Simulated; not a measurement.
# Structure of FeBO₃

FeBO₃, trigonal, space group R3̄c (No. 167), a = 4.699 Å and c = 14.895 Å. This is the relaxed structure, by RPBE.

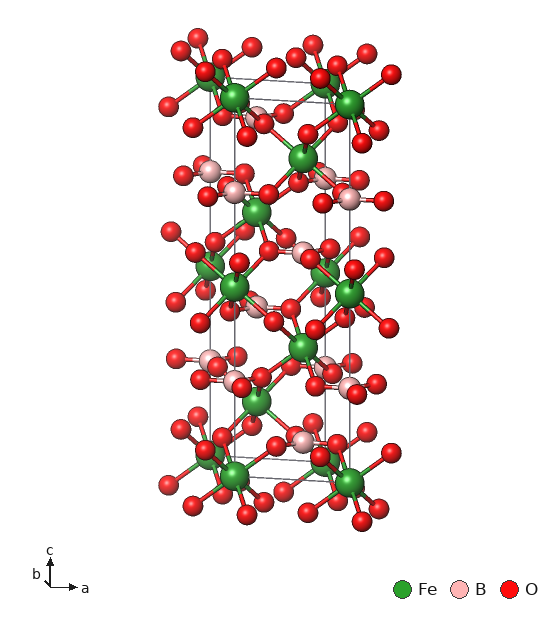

The frame is the conventional cell. Atoms beyond the cell are drawn where they complete the neighbours of those inside.

## Exercises

1. By how many O atoms is Fe surrounded, and in which shape?
2. By how many O atoms is B surrounded, and in which shape?
3. And seen from O: to which atoms is it bound?

## Answers

1. Six O, at the corners of an octahedron, 2.07 Å away.
2. Three O, in a flat triangle, 1.39 Å away.
3. To one B and two Fe.

Run time: 76 s on 4 threads of Arm Neoverse V1, shared host (cell relaxation, RPBE, spin-polarised, FeBO3, 10 atoms, k-mesh 6×6×6, cutoff 420 eV).
